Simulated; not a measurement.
## Li2SiPbS4: optical spectrum from first principles

What colour and refractive index does Li2SiPbS4 have at this level of theory?

Method: DFT, PBE, plane-wave PAW, default files, scalar-relativistic, independent-particle optical response without local fields.

### Step 1. The starting structure

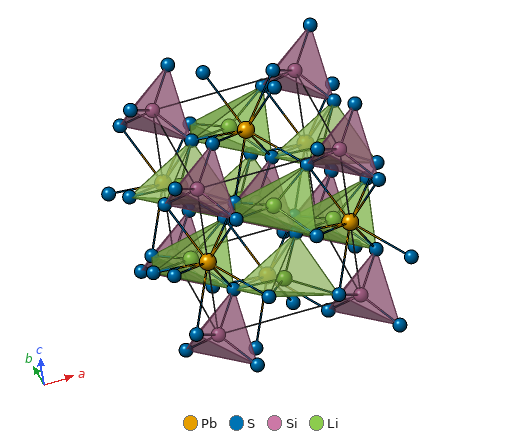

Start, viewed from a free direction; lead orange, sulfur blue, silicon pink, lithium green. This picture shows the conventional cell, with its axes. Some periodic images of atoms are drawn too.

### Step 2. Ground state and bands

The self-consistent density comes first; it also tells whether there is a gap, which decides the occupations and the need for a Drude term.

This step: DFT, PBE, plane-wave PAW, default files, scalar-relativistic, ground state.

Input file input.yaml:

```yaml
crystal:
  lattice:
    - [-3.2309, 3.2309, 3.86665]
    - [3.2309, -3.2309, 3.86665]
    - [3.2309, 3.2309, -3.86665]
  atoms:
    - { symbol: Pb, position: [0.5, 0.5, 0.0] }
    - { symbol: S, position: [0.03401, 0.65219, 0.0] }
    - { symbol: S, position: [0.96599, 0.96599, 0.61818] }
    - { symbol: S, position: [0.65219, 0.03401, 0.0] }
    - { symbol: S, position: [0.34781, 0.34781, 0.38182] }
    - { symbol: Si, position: [0.0, 0.0, 0.0] }
    - { symbol: Li, position: [0.25, 0.75, 0.5] }
    - { symbol: Li, position: [0.75, 0.25, 0.5] }
kpoints:
  mp_grid: { grid: [5, 5, 5] }
  band_path:
    path:
      - [[0.0, 0.0, 0.0], [0.0, 0.0, 0.5], [-0.34909796, 0.34909796, 0.5], [-0.42454898, 0.42454898, 0.42454898], [0.0, 0.0, 0.0], [0.5, 0.5, -0.5], [0.42454898, 0.57545102, -0.42454898], [0.0, 0.5, 0.0], [0.25, 0.25, 0.25], [0.5, 0.5, -0.34909796], [0.5, 0.5, -0.5]]
      - [[0.0, 0.0, 0.5], [0.25, 0.25, 0.25]]
    npoints: 5
scf:
  occupations: { method: fermi_dirac, width: 0.05 }
  n_extra_bands: 12
hamiltonian:
  xc: pbe
  pseudopotentials: { kind: paw }
output:
  forces: true
  stress: true
  populations: true
  write_bands: true
  write_density: true
  write_potential: true
  elf: true
  volumetric_format: npy
```

On the command line:

```console
dft run input.yaml --threads 4 --pin off --max-ram 8192MiB --backend cpu --events-out ev --progress --plain --runs-dir out
```

Numbers of over 12 decimals in the logs are rounded to 6 here.

Log:

```text
scf.n_extra_bands = 12 over 24 filled bands (N_el = 48.0): the run solves 36 bands
Engine: dft, aarch64-unknown-linux-gnu
Pseudopotentials: kind: paw
Pseudopotential: Pb, paw, valence charge 14, recommended cutoff 420 eV (normal), Pb.paw
Pseudopotential: S, paw, valence charge 6, recommended cutoff 420 eV (normal), S.paw
Pseudopotential: Si, paw, valence charge 4, recommended cutoff 420 eV (normal), Si.paw
Pseudopotential: Li, paw, valence charge 3, recommended cutoff 420 eV (normal), Li.paw
Functional definition: PBE
  parameter kappa = 0.804
  parameter beta = 0.066725
  exchange = pbe_x(kappa = kappa, mu = beta*pi^2/3)
  correlation = pbe_c(beta = beta)
Crystal: 8 atoms, lattice volume = 161.451 Å³
Basis set: ecut = 420 eV, 3117 PW (Γ), exchange–correlation on 90×90×90 points (8 copies of the dense FFT grid, shifted against one another)
Bands: 36, of which v1, the nominal top of the filled ones, is band 24 counted from 1 (23 counted from 0)
Symmetry: 8 space group operations
Space group: I-42m (ITA 121), of the structure as read, at distance tolerance 5.4e-5 Å
k-points: 18 of 125 (time reversal used)
Non-local potential: Pb, projectors of the file, l = 0: 2, l = 1: 2, l = 2: 2, l = 3: 2
Non-local potential: S, projectors of the file, l = 0: 2, l = 1: 2, l = 2: 2
Non-local potential: Si, projectors of the file, l = 0: 2, l = 1: 2, l = 2: 2
Non-local potential: Li, projectors of the file, l = 0: 3, l = 1: 2, l = 2: 1
PAW form: soft (Blöchl's): semilocal exchange-correlation on the pseudo side does not see the compensation charge
PAW one-centre angular grid: Pb, 590 points (default); XC on 64 Gauss nodes
PAW one-centre angular grid: S, 110 points (default); XC on 64 Gauss nodes
PAW one-centre angular grid: Si, 110 points (default); XC on 64 Gauss nodes
PAW one-centre angular grid: Li, 110 points (default); XC on 64 Gauss nodes
Initial density: superposition of atomic densities (neutral atoms: chi_scale 0, normalization atom), corrected by the library's trained network
Initial wavefunctions: pseudopotential atomic-orbital guess
Functional: x = pbe(κ = 0.804, μ = 0.219515), c = pbe(β = 0.066725)
SCF iter   1: F=—  HF=-16567.461638 eV  |F-HF|=—  |Δ(HF+E_count)|=         —  Δρ=9.50e-4  dr2=1.59e-3  ethr=1.77e-3  ⟨swp⟩=7.4  Hψ=3433  notcnv=0  defer=17
preconditioner: auto → Resta (q_TF=auto, 2.229 Å⁻¹)  ε∞=3.2  [insulator: Δε(μ)=2.438 eV  Ē_g=13.159 eV  σ=0.050 eV  W_gap=1.00  n_scr=26 (ndim 8)  ℏωp=19.4 eV  f_vac=0.005  D(μ)=0.00/eV (n_scr^D=0)  ε∞_Penn≈3.2]
SCF iter   2: F=—  HF=-16567.460426 eV  |F-HF|=—  |Δ(HF+E_count)|=   1.21e-3  Δρ=5.47e-4  dr2=4.59e-4  ethr=3.31e-6  ⟨swp⟩=2.0  Hψ=1201  notcnv=0  defer=52
SCF iter   3: F=—  HF=-16567.460621 eV  |F-HF|=—  |Δ(HF+E_count)|=   1.95e-4  Δρ=3.12e-4  dr2=9.46e-5  ethr=9.57e-7  ⟨swp⟩=2.4  Hψ=789  notcnv=0  defer=52
SCF iter   4: F=—  HF=-16567.460851 eV  |F-HF|=—  |Δ(HF+E_count)|=   2.30e-4  Δρ=6.17e-5  dr2=1.18e-5  ethr=1.97e-7  ⟨swp⟩=2.0  Hψ=960  notcnv=0  defer=52
SCF iter   5: F=—  HF=-16567.460851 eV  |F-HF|=—  |Δ(HF+E_count)|=   2.22e-7  Δρ=2.20e-5  dr2=2.00e-6  ethr=2.45e-8  ⟨swp⟩=2.5  Hψ=910  notcnv=0  defer=52
SCF iter   6: F=—  HF=-16567.460850 eV  |F-HF|=—  |Δ(HF+E_count)|=   3.77e-7  Δρ=6.10e-6  dr2=1.37e-7  ethr=4.17e-9  ⟨swp⟩=2.0  Hψ=760  notcnv=0  defer=52
SCF iter   7: F=-16567.460850 eV  HF=-16567.460850 eV  |F-HF|=5.02e-9  |Δ(HF+E_count)|=   2.88e-8  Δρ=1.23e-6  dr2=7.12e-9  ethr=2.08e-10  ⟨swp⟩=14.4  Hψ=4313  notcnv=0
SCF 1 converged in 7 iterations: F = -16567.460850 eV  dr2 = 7.12e-9
  greatest PAW one-centre occupation: 1.000 electrons in one spin orbital (limit 2), on the Li atom at site 7 (counted from 0), in its partial waves of l = 0
NSCF: frozen V_eff on 57 k-points
SCF converged after 7 iterations
Free energy (F): -16567.460850 eV
Harris-Foulkes:  -16567.460850 eV  (|F-HF|=5.02e-9)
Internal energy: -16567.460850 eV  (E = F + TS)
E sigma→0 (E₀):  -16567.460850 eV
Fermi energy:    6.256197 eV
--- Per-component energies (eV) ---
  E_band       = -264.987837
  E_kinetic    = 803.874673
  E_local      = -2041.172544  (includes V_loc(G=0)·N_el)
  E_nonlocal   = 422.258038
  E_hartree    = 744.398169
  E_xc         = -689.589543
  E_vxc        = -561.185195  (∫ρ·V_xc dr)
  E_paw        = -13358.904120  (= ΣΔE_a)
  E_vpaw       = -377.558777  (= ΣTr[D̂ρ^β])
  E_aug_tail   = 0.000087  (compensation charges beyond the density's cutoff)
  E_ewald      = -2448.325609
  E_smearing   = -0.000000  (= −TS)
  E_closure    = -0.000000  (closes the sum)
  Σ components = -16567.460850   (vs F -16567.460850, Δ=0.00e0)
--- Forces (eV/Å), atoms counted from 1 ---
  atom   1  Pb    -0.00000000     0.00000000     0.00000000
  atom   2  S     -0.12408045     0.12408045    -0.17570305
  atom   3  S     -0.12408045    -0.12408045     0.17570305
  atom   4  S      0.12408045    -0.12408045    -0.17570305
  atom   5  S      0.12408045     0.12408045     0.17570305
  atom   6  Si    -0.00000000     0.00000000     0.00000000
  atom   7  Li    -0.00000000     0.00000000    -0.00000000
  atom   8  Li    -0.00000000     0.00000000     0.00000000
  max |Σ_I F_I| component: 5.56e-17 eV/Å
--- Stress (GPa, compression-positive) ---
        1.461862       0.000000       0.000000
        0.000000       1.461862      -0.000000
       -0.000000      -0.000000       1.901666
  P = ⅓ Tr σ = 1.6085 GPa (16.085 kbar)
--- Band table (eV; the first three rows and the last of 18) ---
  k-point 0: bands = [... 20 lower, 3.7619, 3.9447, 4.3103, 4.3103, 8.3538, 9.8449, 10.1420, 10.1420, ... 8 higher]
  k-point 1: bands = [... 20 lower, 3.8315, 3.8616, 4.2445, 4.2950, 8.3498, 8.9315, 9.5439, 10.0526, ... 8 higher]
  k-point 2: bands = [... 20 lower, 3.8826, 3.9391, 4.4504, 4.5049, 7.9774, 8.7503, 9.2529, 9.5929, ... 8 higher]
  k-point 17: bands = [... 20 lower, 4.1625, 4.6952, 4.8793, 4.9930, 7.5062, 7.9332, 8.6798, 9.0031, ... 8 higher]
--- Löwdin populations: 8 sites ---
  site symbol       q [e]
     0     Pb     13.3989
     1      S      6.5506
     2      S      6.5506
     3      S      6.5506
     4      S      6.5506
     5     Si      3.2915
     6     Li      2.3497
     7     Li      2.3497
  spilling = 0.008499 (of n_electrons = 48.000000)
```

Elapsed: 6.6 s, on 4 threads of Arm Neoverse V2, shared host; peak memory 0.58 GiB.

Reading the cycles: dr2 is the Hartree energy of the density residual (eV), the measure of convergence; HF is the Harris–Foulkes estimate of the energy, which meets the free energy F at convergence.

This step gave:

```
free energy                  : -16567.4609 eV
Fermi energy                 : 6.256 eV
gap by band count            : 2.446 eV
electrons                    : 48
symmetry operations          : 8
pressure                     : 1.608 GPa
gap on the k-mesh            : 2.446 eV
volume                       : 161.5 Å³
gap on the path              : 2.303 eV
least direct gap on the path : 2.358 eV
```

There is a gap, 2.30 eV on the path, so no carriers' term is needed. The cell is left with a pressure of 1.6 GPa and forces up to 0.25 eV/Å, as it stands unrelaxed at this level.

The electronic bands at the labelled points (eV, zero at the Fermi level; v1 is the highest filled band, c1 the lowest empty one):

```
    point     v4     v3     v2     v1    c1    c2    c3    c4
        Γ  -2.49  -2.31  -1.95  -1.95  2.10  3.59  3.89  3.89
        X  -2.30  -2.20  -1.90  -1.72  2.02  2.15  2.99  3.42
        Y  -2.06  -1.59  -1.41  -1.34  1.30  1.81  2.46  2.61
        S  -1.98  -1.54  -1.32  -1.29  1.35  1.66  2.31  2.58
        Γ  -2.49  -2.31  -1.95  -1.95  2.10  3.59  3.89  3.89
        Z  -1.70  -1.53  -1.53  -1.17  1.65  1.65  2.17  2.18
       S1  -1.98  -1.54  -1.32  -1.29  1.35  1.66  2.31  2.58
        N  -2.25  -2.10  -1.96  -1.13  1.39  1.75  2.96  3.30
        P  -2.34  -2.07  -2.07  -1.86  2.12  2.30  2.30  4.24
       Y1  -2.06  -1.59  -1.41  -1.34  1.30  1.81  2.46  2.61
        Z  -1.70  -1.53  -1.53  -1.17  1.65  1.65  2.17  2.18
jump to X  -2.30  -2.20  -1.90  -1.72  2.02  2.15  2.99  3.42
        P  -2.34  -2.07  -2.07  -1.86  2.12  2.30  2.30  4.24
```

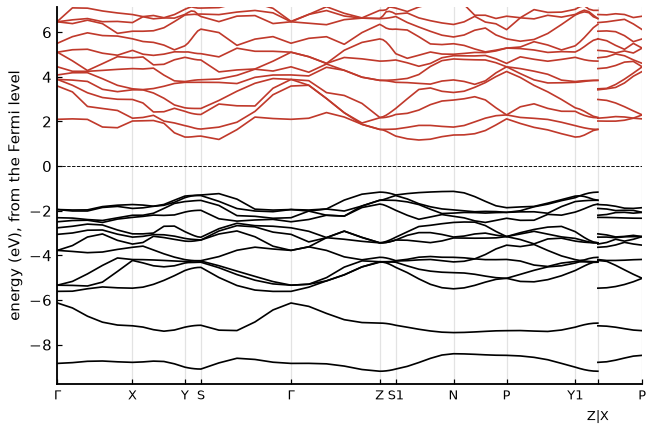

Electronic bands along the path; lines of filled and empty bands in two colours.

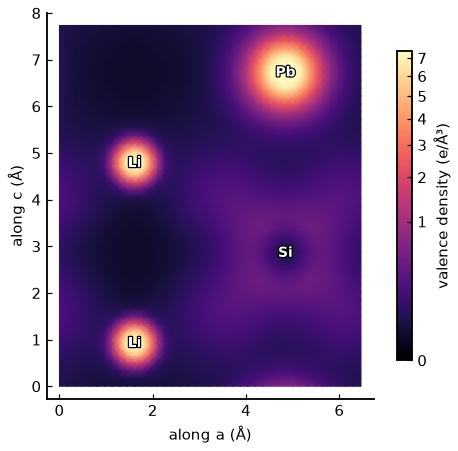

Valence density in the ac plane of the conventional cell at fractional y = 0.000, with atoms of Pb and Si and Li within 0.2 Å of it. It is the smooth field of the valence electrons, not physical close to the nuclei. The map starts off the cell's origin, so that atoms lie inside it. The colour scale is stretched toward low values.

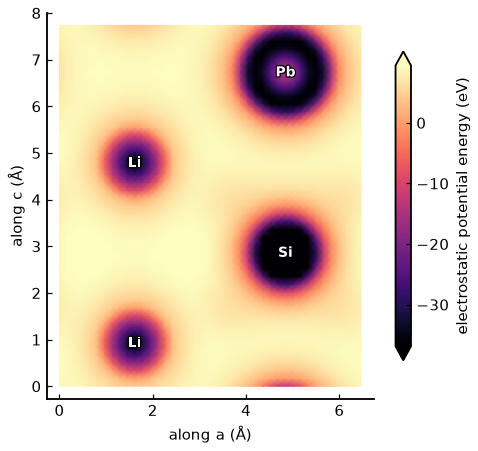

Electrostatic potential energy in the ac plane of the conventional cell at fractional y = 0.000, with atoms of Pb and Si and Li within 0.2 Å of it. With pseudopotentials it is smooth inside the atoms' cores, unlike the true potential. The map starts off the cell's origin, so that atoms lie inside it.

### Step 3. Spectrum

With the density converged, the vertical transitions are summed over the zone.

This step: DFT, PBE, plane-wave PAW, default files, scalar-relativistic, independent-particle optical response without local fields.

input.yaml, the sections that differ from step 2:

```yaml
kpoints:
  mp_grid: { grid: [5, 5, 5] }
scf:
  occupations: { method: fixed }
output:
  optics:
    e_range: [0, 14]
    de: 0.05
    sigma: 0.1
    nscf_kmesh: { grid: [6, 6, 6] }
    bands: { spectra_wanted_up_to: 14 }
# crystal, hamiltonian: as in step 2
```

Log:

```text
[...]
Crystal: 8 atoms, lattice volume = 161.451 Å³
Basis set: ecut = 420 eV, 3117 PW (Γ)
Bands: 32, of which v1, the nominal top of the filled ones, is band 24 counted from 1 (23 counted from 0)
Symmetry: 8 space group operations
[...]
k-points: 18 of 125 (time reversal used)
[...]
SCF iter   1: F=—  HF=-16567.462122 eV  |F-HF|=—  |Δ(HF+E_count)|=         —  Δρ=9.18e-4  dr2=1.23e-3  ethr=1.77e-3  ⟨swp⟩=4.9  Hψ=2287  notcnv=0  defer=99
[...]
SCF iter   9: F=-16567.460927 eV  HF=-16567.460927 eV  |F-HF|=3.64e-12  |Δ(HF+E_count)|=  7.28e-12  Δρ=4.16e-8  dr2=4.30e-12  ethr=1.00e-12  ⟨swp⟩=11.2  Hψ=2860  notcnv=0
SCF 1 converged in 9 iterations: F = -16567.460927 eV  dr2 = 4.30e-12
[...]
NSCF: frozen V_eff on 30 k-points
[...]
output.optics: what the bands over the 71 summed would add to eps1, eps2 and the energy-loss function is held between a lower and an upper bound (7 Lanczos steps). eps1, eps2 and their loss function (loss_summed_bands) are given on every row as the summed bands alone make them. Along an axis, on a row where the two bounds hold the loss function to about 1 % of the greater of itself and 0.5 % of |1/eps|, its cell (loss_completed) is given, with the completed eps1 and eps2 that it is formed of (a cell that is left empty reads nan in the table and null in the record). The two bounds hold it so along every axis on all 281 rows up to 14.000 eV. [rest of the remark cut]
SCF converged after 9 iterations
Free energy (F): -16567.460927 eV
[...]
Internal energy: -16567.460927 eV  (E = F + TS)
E sigma→0 (E₀):  -16567.460927 eV
Fermi energy:    5.033206 eV
[...]
--- Band table (eV; the first three rows and the last of 18) ---
  k-point 0: bands = [... 20 lower, 3.7619, 3.9447, 4.3103, 4.3103, 8.3538, 9.8449, 10.1420, 10.1420, ... 4 higher]
  k-point 1: bands = [... 20 lower, 3.8315, 3.8616, 4.2445, 4.2950, 8.3498, 8.9315, 9.5440, 10.0526, ... 4 higher]
  k-point 2: bands = [... 20 lower, 3.8826, 3.9391, 4.4504, 4.5049, 7.9774, 8.7503, 9.2529, 9.5929, ... 4 higher]
  k-point 17: bands = [... 20 lower, 4.1625, 4.6952, 4.8793, 4.9930, 7.5062, 7.9332, 8.6798, 9.0031, ... 4 higher]
```

It took 59 s on 4 threads; peak memory 1.5 GiB.

Numbers from this step:

```
electronic dielectric constant ε∞, mean over x, y and z (by symmetry where fewer were run)                                                          : 7.671
absorption onset, first axis (α over 10⁴ cm⁻¹, or the direct gap if that lies higher)                                                               : 2.438 eV
main peak of Im epsilon, first axis                                                                                                                 : 3.394 eV
photocurrent from vertical transitions in a film 500 nm thick on a perfect mirror (two passes), AM1.5G, no front reflection, all carriers collected : 6.984 mA/cm²
least direct gap on the mesh                                                                                                                        : 2.438 eV
bands summed                                                                                                                                        : 71
spectra valid up to                                                                                                                                 : 19.93 eV
program's estimate of the k-sum error in Im epsilon                                                                                                 : 0.06 %
electrons in the f-sum                                                                                                                              : 34.15
```

The Im ε has structure finer than the step of the table below, so its rows give means over 1 eV, whole bins alone (the curve runs from 0 to 14 eV). Peaks (eV: height): E ∥ x or y 3.4: 11.1, 4.2: 9.47, 6.7: 8.68; E ∥ z 3.5: 12.3, 5.5: 8.74.

Table of Im ε by photon energy; means over each step:

```
photon energy (eV)  E ∥ x or y  E ∥ z
                 1           0      0
                 2       0.395  0.209
                 3        7.70   6.93
                 4        8.23   9.69
                 5        6.12   7.09
                 6        6.61   7.89
                 7        7.82   7.08
                 8        5.14   5.10
                 9        4.59   3.60
                10        3.44   2.84
                11        2.28   1.59
                12        1.38   1.33
                13       0.909   1.14
```

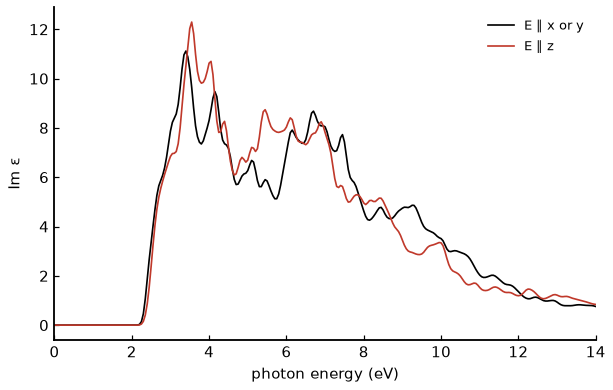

Im ε against photon energy.

Re ε against photon energy:

```
photon energy (eV)  E ∥ x or y   E ∥ z
                 0        7.64    7.74
                 1        8.03    8.13
                 2        10.0    9.99
                 3        11.6    11.8
                 4        5.94    5.03
                 5        3.74    4.30
                 6        4.69    2.24
                 7       0.325   -1.06
                 8       -1.53   -1.17
                 9      -0.685   -2.21
                10       -1.90   -1.84
                11       -1.95   -1.41
                12       -1.63  -0.752
                13       -1.04  -0.635
                14      -0.660  -0.536
```

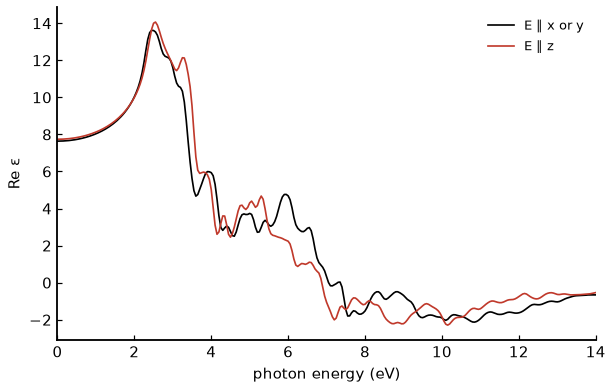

Re ε, plotted against photon energy.

The reflectivity at normal incidence has structure finer than the step of the table below, so its rows give means over 1 eV, whole bins alone (the curve runs from 0 to 14 eV). Peaks (eV: height): E ∥ x or y 3.4: 38.1, 4.2: 35.5, 7.5: 42.6, 10.9: 49.0, 12.1: 53.0, 13.1: 49.1; E ∥ z 3.5: 39.9, 7.2: 43.1, 9.0: 44.9, 10.2: 49.1, 12.5: 38.2, 13.8: 36.1.

Table of reflectivity at normal incidence by photon energy; means over each step:

```
photon energy (eV)  E ∥ x or y (%)  E ∥ z (%)
                 1            23.0       23.2
                 2            27.9       27.8
                 3            35.5       35.4
                 4            32.8       35.9
                 5            27.5       30.0
                 6            28.8       34.3
                 7            36.7       39.0
                 8            37.4       37.1
                 9            35.3       42.0
                10            41.5       42.0
                11            45.7       43.1
                12            49.3       36.0
                13            46.4       33.3
```

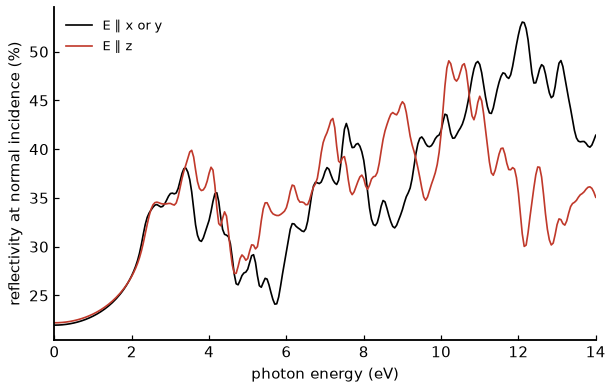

Reflectivity at normal incidence, plotted against photon energy.

The loss function −Im 1/ε at q → 0 by energy loss; read off at these points:

```
energy loss (eV)  E ∥ x or y   E ∥ z
               2           0       0
               3      0.0400  0.0370
               4      0.0797  0.0769
               5       0.118   0.106
               6      0.0988   0.116
               7       0.124   0.126
               8       0.195   0.191
               9       0.206   0.206
              10       0.220   0.230
              11       0.256   0.353
              12       0.302   0.600
              13       0.480   0.646
              14       0.751   0.847
```

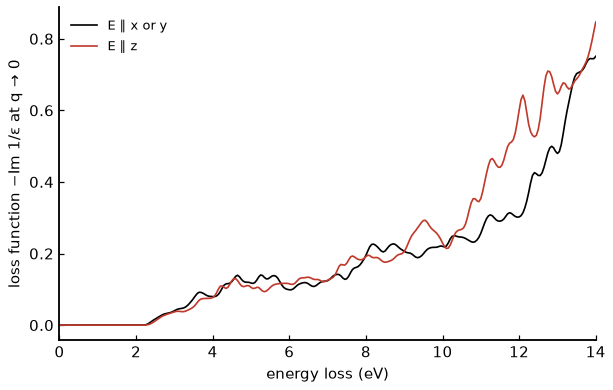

Loss function −Im 1/ε at q → 0, plotted against energy loss.

Values under 1 per cm are given as 1. Table of absorption coefficient by photon energy:

```
photon energy (eV)  E ∥ x or y (1/cm)  E ∥ z (1/cm)
              0.00                  1             1
              1.00                  1             1
              2.00                  1             1
              3.00              3.3e5         2.9e5
              4.00              5.9e5         7.4e5
              5.00              6.8e5         6.8e5
              6.00              8.3e5         1.1e6
              7.00              1.4e6         1.5e6
              8.00              1.5e6         1.4e6
              9.00              1.5e6         1.6e6
             10.00              1.7e6         1.7e6
             11.00              1.7e6         1.5e6
             12.00              1.7e6         1.3e6
             13.00              1.5e6         1.3e6
             14.00              1.3e6         1.2e6
```

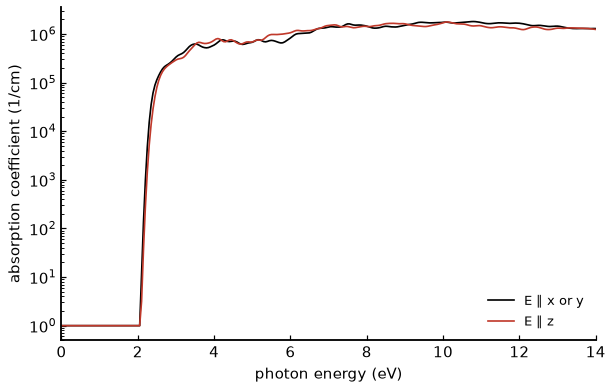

Absorption coefficient against photon energy.

At chosen wavelengths:

```
wavelength (nm)  n xy   k xy  R (%) xy     1/α xy   n z    k z  R (%) z      1/α z
           1550  2.81  0.000      22.5  over 1 mm  2.82  0.000     22.8  over 1 mm
           1064  2.86  0.000      23.3  over 1 mm  2.88  0.000     23.5  over 1 mm
            800  2.96  0.000      24.5  over 1 mm  2.97  0.000     24.6  over 1 mm
            450  3.61  0.818      34.1      44 nm  3.67  0.760     34.4      47 nm
            405  3.53  1.171      35.5      28 nm  3.53  0.985     34.3      33 nm
            365  3.25  1.707      38.1      17 nm  3.65  1.435     38.4      20 nm
            308  2.85  1.498      33.2      16 nm  2.84  1.877     37.8      13 nm
```

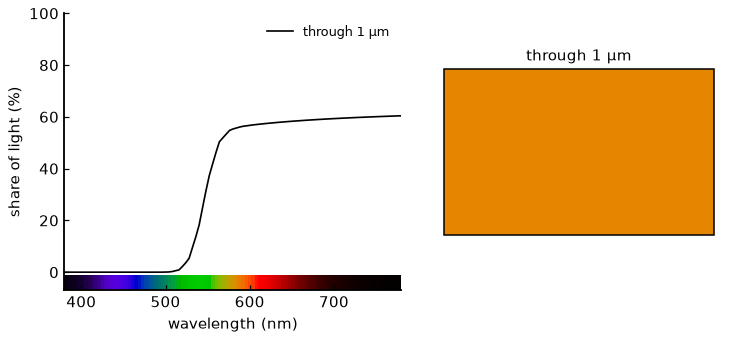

Light through 1 µm across the visible range, with the colour that it makes of daylight (sRGB).

Through 1 µm of it, D65 light comes out yellow (x = 0.543, y = 0.454; 33 % transmitted). A larger true gap would move the edge to shorter wavelengths and change the colour.

At 1064 nm the birefringence n(z) − n(x) is +0.016: the crystal is uniaxial positive at this level.

The f-sum over the summed bands holds 34.2 of the cell's 48 electrons outside the frozen cores, 22 of which lie in bands more than 12 eV below the Fermi level, whose transitions come at higher energies. Up to 14 eV the strength has a mean oscillator energy of 5.9 eV, well above the main peak, so higher transitions carry much of it.

(Continued in part 2 of 2.)

[Logs are printed without paths, hosts, clocks, repeated set-up lines and the standing remarks that a program may print on its own settings, such as how far it seeks lower states.]

[Hosts, paths, dates, database ids (printed as entryN), source tags and the programs' standing remarks are cut or masked in the printed files.]
